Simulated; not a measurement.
# CH6GeO4: one molecule under many settings, part 2 of 2

Gaussian basis; the settings change from run to run. The steps go on from the part before.

### 6 r2SCAN50/def2-TZVPD

Options: multiplicity 3, D4 dispersion.

The input, in.yaml:

```yaml
crystal:
  periodic: [false, false, false]
  atoms:
    - {symbol: C, position_ang: [-0.642467, -1.341673, 1.249415]}
    - {symbol: O, position_ang: [0.520724, -0.777355, 0.674858]}
    - {symbol: Ge, position_ang: [0.357692, 0.520142, -0.491726]}
    - {symbol: O, position_ang: [2.030281, 0.873264, -0.896023]}
    - {symbol: O, position_ang: [-0.615843, 0.077694, -1.885520]}
    - {symbol: O, position_ang: [-0.513364, 1.909222, 0.139062]}
    - {symbol: H, position_ang: [-0.319938, -2.115336, 1.948350]}
    - {symbol: H, position_ang: [-1.289181, -1.801686, 0.494366]}
    - {symbol: H, position_ang: [-1.229291, -0.597866, 1.799298]}
    - {symbol: H, position_ang: [2.100240, 1.579592, -1.543351]}
    - {symbol: H, position_ang: [-0.245402, -0.670957, -2.359721]}
    - {symbol: H, position_ang: [-0.076352, 2.289958, 0.904992]}
basis:
  gaussian: {orbitals: def2-TZVPD}
magnetization: {spin_polarized: true, initial_magnetization: 2}
hamiltonian: {xc: {name: r2SCAN50}, dispersion: d4}
output: {forces: true}
```

The run is started by

```sh
$ dft run in.yaml --threads 4 --pin off --events-out ev --progress --plain --max-ram 11315MiB
```

The log of the run, cut to the lines that bear on the results:

```text
Functional definition: r2SCAN50
  name "r2SCAN50"
  cite "Bursch, Neugebauer, Ehlert & Grimme, J. Chem. Phys. 156, 134105 (2022) doi:10.1063/5.0086040"
  cite "Furness, Kaplan, Ning, Perdew & Sun, J. Phys. Chem. Lett. 11, 8208 (2020) doi:10.1021/acs.jpclett.0c02405"
  cite "Furness, Kaplan, Ning, Perdew & Sun, J. Phys. Chem. Lett. 11, 9248 (2020) doi:10.1021/acs.jpclett.0c03077"
  parent r2scan
[...]
1823 factors; their error is unknown
[...]
mean field -65832.93804679 eV, -2419.3158500514 hartree, gradient 2.0e-5 eV, S^2 2.010586; 4 other end points of the search recorded, 0 dependent functions left out
[...]
reference -65832.93806283 eV, -2419.3158506408 hartree; 39, 37 occupied and 266, 268 virtual orbitals, 1823 factors
Total energy: -65833.01989284 eV, -2419.3188578384 hartree
Atom 0 at    -0.642467    -1.341673     1.249415 Å, force     0.045831    -1.439863     1.357612 eV/Å
[...]
Atom 2 at     0.357692     0.520142    -0.491726 Å, force    -0.257087     4.322552    -3.911505 eV/Å
Atom 3 at     2.030281     0.873264    -0.896023 Å, force    -0.086247     0.096426    -0.080383 eV/Å
Atom 4 at    -0.615843     0.077694    -1.885520 Å, force     0.035104    -0.295163    -0.021104 eV/Å
Atom 5 at    -0.513364     1.909222     0.139062 Å, force     0.058000    -0.011332     0.297436 eV/Å
Atom 6 at    -0.319938    -2.115336     1.948350 Å, force    -0.018252     0.334803    -0.319893 eV/Å
Atom 7 at    -1.289181    -1.801686     0.494366 Å, force     0.290328     0.536001    -0.251673 eV/Å
Atom 8 at    -1.229291    -0.597866     1.799298 Å, force     0.273856     0.276003    -0.538403 eV/Å
Atom 9 at     2.100240     1.579592    -1.543351 Å, force     0.060857    -0.147416     0.131398 eV/Å
Atom 10 at    -0.245402    -0.670957    -2.359721 Å, force    -0.071116     0.205407     0.019218 eV/Å
Atom 11 at    -0.076352     2.289958     0.904992 Å, force    -0.085001     0.004542    -0.203063 eV/Å
Dipole moment:    -0.247293    -0.627930     0.585537 e Å
```

Run time: 21 s. Hardware: 4 threads of AMD EPYC 9R45, shared host; peak memory 2.3 GiB.

Largest force 5.835 eV/Å, dipole 4.29 D, ⟨S²⟩ 2.011.

### 7 B2GP-PLYP/def2-mTZVPP

Set apart from the defaults: high accuracy.

in.yaml, as its differences from that of step 6:

```diff
@@ -16,5 +16,5 @@
 basis:
-  gaussian: {orbitals: def2-TZVPD}
-magnetization: {spin_polarized: true, initial_magnetization: 2}
-hamiltonian: {xc: {name: r2SCAN50}, dispersion: d4}
+  gaussian: {orbitals: def2-mTZVPP}
+hamiltonian: {xc: {name: B2GP-PLYP}}
+accuracy: high
 output: {forces: true}
```

The command is unchanged.

The log of the run, cut to the lines that bear on the results:

```text
Functional definition: B2GP-PLYP
  name "B2GP-PLYP"
  cite "Karton, Tarnopolsky, Lamère, Schatz & Martin, J. Phys. Chem. A 112, 12868 (2008) doi:10.1021/jp801805p"
  cite "Becke, Phys. Rev. A 38, 3098 (1988) doi:10.1103/PhysRevA.38.3098"
  cite "Lee, Yang & Parr, Phys. Rev. B 37, 785 (1988) doi:10.1103/PhysRevB.37.785"
[...]
3699 factors; integrals over basis functions are off by at most 6.0e-9 eV
[...]
mean field -65810.55052858 eV, -2418.4931239319 hartree, gradient 9.0e-8 eV, S^2 0.000000; 0 other end points of the search recorded, 0 dependent functions left out
14 core orbitals not correlated: weight in the atoms' cores, before any rotation towards them, 1.000 or more for the frozen orbitals, at most 0.000 for the correlated occupied ones
reference -65810.55054856 eV, -2418.4931246662 hartree; 24, 24 occupied and 143, 143 virtual orbitals, 3699 factors
[...]
Atom 2 at     0.357692     0.520142    -0.491726 Å, force     0.052871    -0.075875     0.066046 eV/Å
Atom 3 at     2.030281     0.873264    -0.896023 Å, force     0.171179     0.005058    -0.012909 eV/Å
Atom 4 at    -0.615843     0.077694    -1.885520 Å, force    -0.138361    -0.002052    -0.118415 eV/Å
Atom 5 at    -0.513364     1.909222     0.139062 Å, force    -0.131035     0.124531     0.021390 eV/Å
Atom 6 at    -0.319938    -2.115336     1.948350 Å, force    -0.022978     0.108649    -0.099459 eV/Å
Atom 7 at    -1.289181    -1.801686     0.494366 Å, force     0.113319     0.065802     0.079674 eV/Å
Atom 8 at    -1.229291    -0.597866     1.799298 Å, force     0.106332    -0.079452    -0.076899 eV/Å
Atom 9 at     2.100240     1.579592    -1.543351 Å, force     0.070667     0.055528    -0.054252 eV/Å
Atom 10 at    -0.245402    -0.670957    -2.359721 Å, force    -0.011808    -0.058831    -0.081659 eV/Å
Atom 11 at    -0.076352     2.289958     0.904992 Å, force    -0.004222     0.075950     0.066525 eV/Å
Dipole moment:     0.018444    -0.033559     0.029047 e Å
```

Run time: 12 s. Hardware: 4 threads of AMD EPYC 9R45, shared host; peak memory 1.3 GiB.

Largest force 0.620 eV/Å, dipole 0.23 D.

### 8 PBE-QIDH/cc-pVTZ

Set apart from the defaults: finite nuclei, high accuracy.

in.yaml, as its differences from that of step 7:

```diff
@@ -16,4 +16,4 @@
 basis:
-  gaussian: {orbitals: def2-mTZVPP}
-hamiltonian: {xc: {name: B2GP-PLYP}}
+  gaussian: {orbitals: cc-pVTZ, nuclear_model: gaussian}
+hamiltonian: {xc: {name: PBE-QIDH}}
 accuracy: high
```

Same command.

The log of the run, cut to the lines that bear on the results:

```text
Functional definition: PBE-QIDH
  name "PBE-QIDH"
  cite "Brémond, Sancho-García, Pérez-Jiménez & Adamo, J. Chem. Phys. 141, 031101 (2014) doi:10.1063/1.4890314"
  cite "Perdew, Burke & Ernzerhof, Phys. Rev. Lett. 77, 3865 (1996) doi:10.1103/PhysRevLett.77.3865"
[...]
4915 factors; integrals over basis functions are off by at most 1.5e-8 eV
[...]
mean field -65807.33268217 eV, -2418.3748702574 hartree, gradient 2.0e-8 eV, S^2 0.000000; 0 other end points of the search recorded, 0 dependent functions left out
14 core orbitals not correlated: weight in the atoms' cores, before any rotation towards them, 1.000 or more for the frozen orbitals, at most 0.000 for the correlated occupied ones
reference -65807.33268356 eV, -2418.3748703086 hartree; 24, 24 occupied and 239, 239 virtual orbitals, 4915 factors
second order -40.71828428 eV of doubles, -0.00000000 eV of singles
[...]
Atom 2 at     0.357692     0.520142    -0.491726 Å, force     0.005837    -0.015638     0.014292 eV/Å
Atom 3 at     2.030281     0.873264    -0.896023 Å, force    -0.413442     0.122347    -0.090987 eV/Å
Atom 4 at    -0.615843     0.077694    -1.885520 Å, force     0.355161    -0.114581     0.216539 eV/Å
Atom 5 at    -0.513364     1.909222     0.139062 Å, force     0.349163    -0.242952     0.071463 eV/Å
Atom 6 at    -0.319938    -2.115336     1.948350 Å, force    -0.063147     0.153504    -0.138937 eV/Å
Atom 7 at    -1.289181    -1.801686     0.494366 Å, force     0.134434     0.096555     0.130303 eV/Å
Atom 8 at    -1.229291    -0.597866     1.799298 Å, force     0.123472    -0.127842    -0.112598 eV/Å
Atom 9 at     2.100240     1.579592    -1.543351 Å, force    -0.030654    -0.222311     0.204084 eV/Å
Atom 10 at    -0.245402    -0.670957    -2.359721 Å, force    -0.111284     0.233494     0.159175 eV/Å
Atom 11 at    -0.076352     2.289958     0.904992 Å, force    -0.132912    -0.130252    -0.240485 eV/Å
Dipole moment:     0.035774    -0.021127     0.016816 e Å
```

Run time: 27 s. Hardware: 4 threads of AMD EPYC 9R45, shared host; peak memory 2.6 GiB.

Largest force 0.441 eV/Å, dipole 0.22 D.

### 9 SVWN5/cc-pVTZ

in.yaml, as its differences from that of step 8:

```diff
@@ -16,5 +16,3 @@
 basis:
-  gaussian: {orbitals: cc-pVTZ, nuclear_model: gaussian}
-hamiltonian: {xc: {name: PBE-QIDH}}
-accuracy: high
-output: {forces: true}
+  gaussian: {orbitals: cc-pVTZ}
+hamiltonian: {xc: {name: SVWN5}}
```

Same command.

The log of the run:

```text
Functional definition: SVWN5
  name "SVWN5"
  cite "Dirac, Proc. Camb. Phil. Soc. 26, 376 (1930) doi:10.1017/S0305004100016108"
  cite "Slater, Phys. Rev. 81, 385 (1951) doi:10.1103/PhysRev.81.385"
  cite "Vosko, Wilk & Nusair, Can. J. Phys. 58, 1200 (1980) doi:10.1139/p80-159"
  exchange = slater_x
  correlation = vwn5_c
1549 factors; their error is unknown
mean field evaluation 1: about -65672.4717 eV, gradient 1.2e2 eV
mean field evaluation 2: about -65605.3925 eV, gradient 2.2e2 eV
mean field evaluation 4: about -65694.4514 eV, gradient 1.4e1 eV
mean field evaluation 8: about -65694.8296 eV, gradient 2.8e-1 eV
mean field evaluation 16: about -65694.7972 eV, gradient 1.4e-3 eV
mean field -65694.79717694 eV, -2414.2392667198 hartree, gradient 5.5e-5 eV, S^2 0.000000; 0 other end points of the search recorded, 0 dependent functions left out
reference -65694.79722033 eV, -2414.2392683141 hartree; 38, 38 occupied and 239, 239 virtual orbitals, 1549 factors
Total energy: -65694.79722033 eV, -2414.2392683141 hartree
```

It took 0.65 s on 4 threads of AMD EPYC 9R45, shared host; peak memory 0.42 GiB.

### 10 HSE06/cc-pVTZ-DK

Set apart from the defaults: atoms shaken by 0.08 Å, density fitting with def2-universal-jkfit, D3(BJ) with three-body dispersion, high accuracy.

The input, in.yaml:

```yaml
crystal:
  periodic: [false, false, false]
  atoms:
    - {symbol: C, position_ang: [-0.695663, -1.281100, 1.075645]}
    - {symbol: O, position_ang: [0.421686, -0.825188, 0.703895]}
    - {symbol: Ge, position_ang: [0.188103, 0.467359, -0.552019]}
    - {symbol: O, position_ang: [2.087713, 0.904180, -0.871913]}
    - {symbol: O, position_ang: [-0.722941, 0.099798, -1.793481]}
    - {symbol: O, position_ang: [-0.644239, 1.948175, 0.084909]}
    - {symbol: H, position_ang: [-0.375362, -2.372894, 1.910941]}
    - {symbol: H, position_ang: [-1.296815, -1.809574, 0.497733]}
    - {symbol: H, position_ang: [-1.108399, -0.472232, 1.739293]}
    - {symbol: H, position_ang: [2.140061, 1.560230, -1.437830]}
    - {symbol: H, position_ang: [-0.125103, -0.621661, -2.329620]}
    - {symbol: H, position_ang: [-0.017114, 2.325964, 0.871389]}
basis:
  gaussian: {orbitals: cc-pVTZ-DK, fitting: {mean_field: def2-universal-jkfit}}
hamiltonian: {xc: {name: HSE06}, dispersion: d3bjatm}
accuracy: high
output: {forces: true}
```

The command is unchanged.

The log of the run, cut to the lines that bear on the results:

```text
Functional definition: HSE06
  name "HSE06"
  cite "Heyd, Scuseria & Ernzerhof, J. Chem. Phys. 118, 8207 (2003) doi:10.1063/1.1564060"
  cite "Krukau, Vydrov, Izmaylov & Scuseria, J. Chem. Phys. 125, 224106 (2006) doi:10.1063/1.2404663"
  cite "Heyd & Scuseria, J. Chem. Phys. 120, 7274 (2004) doi:10.1063/1.1668634"
  cite "Ernzerhof & Perdew, J. Chem. Phys. 109, 3313 (1998) doi:10.1063/1.476928"
  cite "Perdew, Burke & Ernzerhof, Phys. Rev. Lett. 77, 3865 (1996) doi:10.1103/PhysRevLett.77.3865"
  parent pbe
[...]
  # The whole range is PBE's own exchange, as in plane waves. The composition of these papers is wPBEh.
[...]
757 factors; integrals over basis functions are off by at most 1.2e0 eV
757 factors; integrals over basis functions are off by at most 3.3e-10 eV
[...]
Atom 2 at     0.188103     0.467359    -0.552019 Å, force     7.022106     3.977821     6.567008 eV/Å
Atom 3 at     2.087713     0.904180    -0.871913 Å, force    -3.531237    -6.092082     4.844156 eV/Å
Atom 4 at    -0.722941     0.099798    -1.793481 Å, force    -1.086923    -4.934848    -7.684065 eV/Å
Atom 5 at    -0.644239     1.948175     0.084909 Å, force     3.069109     0.221893     2.719211 eV/Å
Atom 6 at    -0.375362    -2.372894     1.910941 Å, force    -1.090926     2.985445    -1.746743 eV/Å
Atom 7 at    -1.296815    -1.809574     0.497733 Å, force    -3.075152    -1.721141    -3.388295 eV/Å
Atom 8 at    -1.108399    -0.472232     1.739293 Å, force    -1.192810    -1.360903    -0.257359 eV/Å
Atom 9 at     2.140061     1.560230    -1.437830 Å, force     0.274548     5.188023    -4.443613 eV/Å
Atom 10 at    -0.125103    -0.621661    -2.329620 Å, force    -2.677558     2.536604     1.496154 eV/Å
Atom 11 at    -0.017114     2.325964     0.871389 Å, force    -2.394697    -1.382742    -2.938950 eV/Å
Dipole moment:    -0.057075    -0.000934    -0.350840 e Å
```

Run time: 3.2 s. Hardware: 4 threads of AMD EPYC 9R45, shared host; peak memory 1.1 GiB.

Largest force 10.405 eV/Å, dipole 1.71 D.

### 11 The runs in one table

```tsv
level	charge	multiplicity	geometry	functions	energy (eV)	time
RPBE/def2-mTZVP	1	2	scaled	169	-65834.906	11 s
LC-wPBE/def2-SVP	0	1	shaken	132	-65810.319	0.8 s
BHLYP/aug-pcseg-2	0	1	shaken, point charge	427	-65843.501	6.5 s
rPW86-PBE/aug-cc-pVDZ	0	1	relaxed	205	-65883.220	7.5 s
r2SCAN50/def2-TZVPD	0	3	relaxed	305	-65833.020	21 s
B2GP-PLYP/def2-mTZVPP	0	1	relaxed	181	-65824.238	12 s
PBE-QIDH/cc-pVTZ	0	1	relaxed	277	-65820.905	27 s
SVWN5/cc-pVTZ	0	1	relaxed	277	-65694.797	0.65 s
HSE06/cc-pVTZ-DK	0	1	shaken	277	-66425.666	3.2 s
```

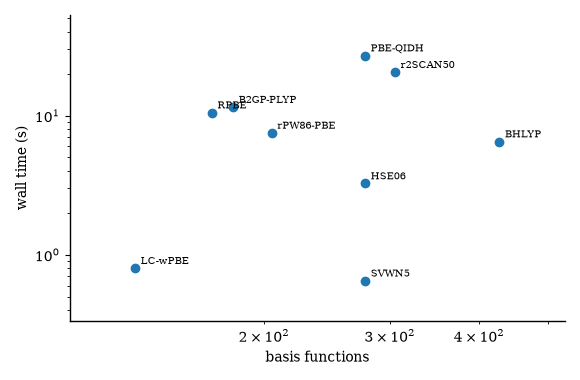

Wall time against the number of basis functions (shared host).

### 12 What came out

This closing draws on all 2 parts.

| quantity | value |
| --- | --- |
| runs | 9 |
| quickest | SVWN5/cc-pVTZ, 0.65 s |
| slowest | PBE-QIDH/cc-pVTZ, 27 s |
| spread of total energies, same state and geometry | 188.4 eV |
| dipole, same state and geometry | 0.22 to 0.23 D |

What this shows: PBE-QIDH/cc-pVTZ took 42 times as long as SVWN5/cc-pVTZ. The jobs differ in tasks and options as well as level. The totals spread over 188 eV; they can't be compared across methods or bases. At the PBE0-D4/def2-TZVP geometry and in the same state, runs without warnings or point charges leave forces up to 1.40 eV/Å (rPW86-PBE/aug-cc-pVDZ), against 10.4 eV/Å where the atoms were moved.
